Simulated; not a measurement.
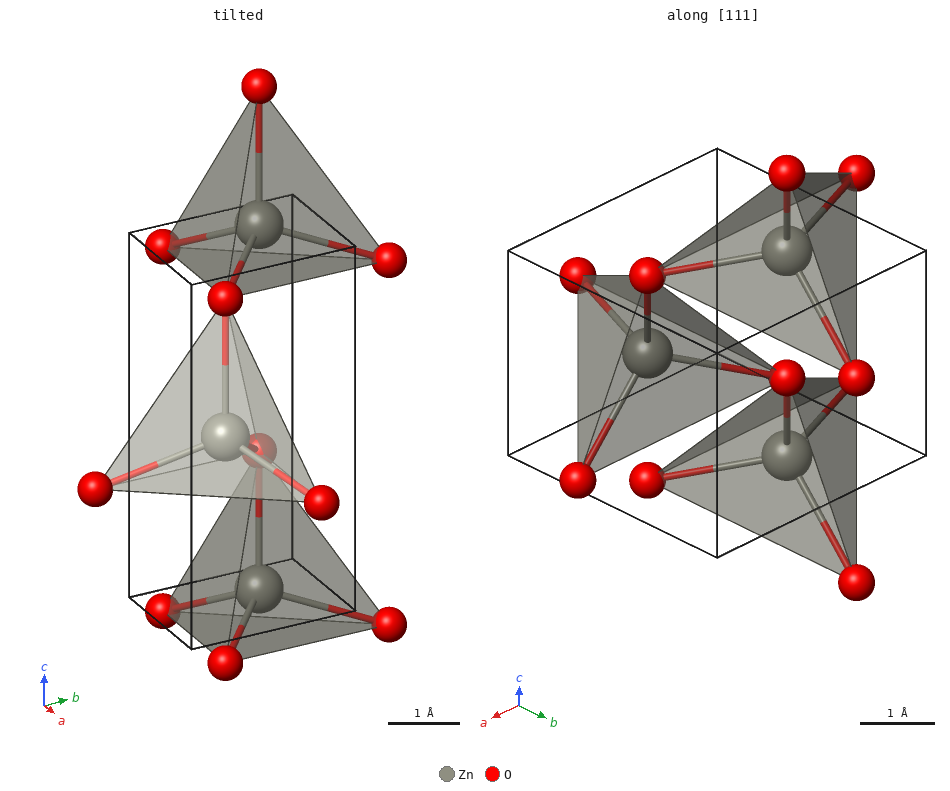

The structure above is drawn in polyhedral style and viewed slightly off an axis and along [111]. The wireframe shows the conventional unit cell. A few atoms beyond the faces are included. Cell: a = 3.301 Å, b = 3.301 Å, c = 5.289 Å, α = 90.00°, β = 90.00°, γ = 120.00°.

Characterise what is shown.

The stoichiometry is ZnO. Space group: P6_3mc (No. 186). Lattice: primitive hexagonal. Its structure type: wurtzite. The cell has 4 atoms, namely 2 Zn, 2 O. The polyhedra are ZnO4 tetrahedra; they share corners. Zn is linked to four O in a tetrahedral arrangement at about 2.0 Å. Around each O lie four Zn in a tetrahedral arrangement at about 2.0 Å. The bonds build a three-dimensional framework.

The model is a measured structure from the Crystallography Open Database, scaled to 104.9 % of the listed volume; its atoms and cell weren't optimised. The program was used for an electronic-structure calculation on it.

At this level of theory the cell isn't at rest (stretched, at -6 GPa), so its distances can differ from those at equilibrium, the more so the softer the solid.

The run behind this (4 atoms in its input) took 19 s of wall time on 2 threads (processor not recorded). The program was a development build.
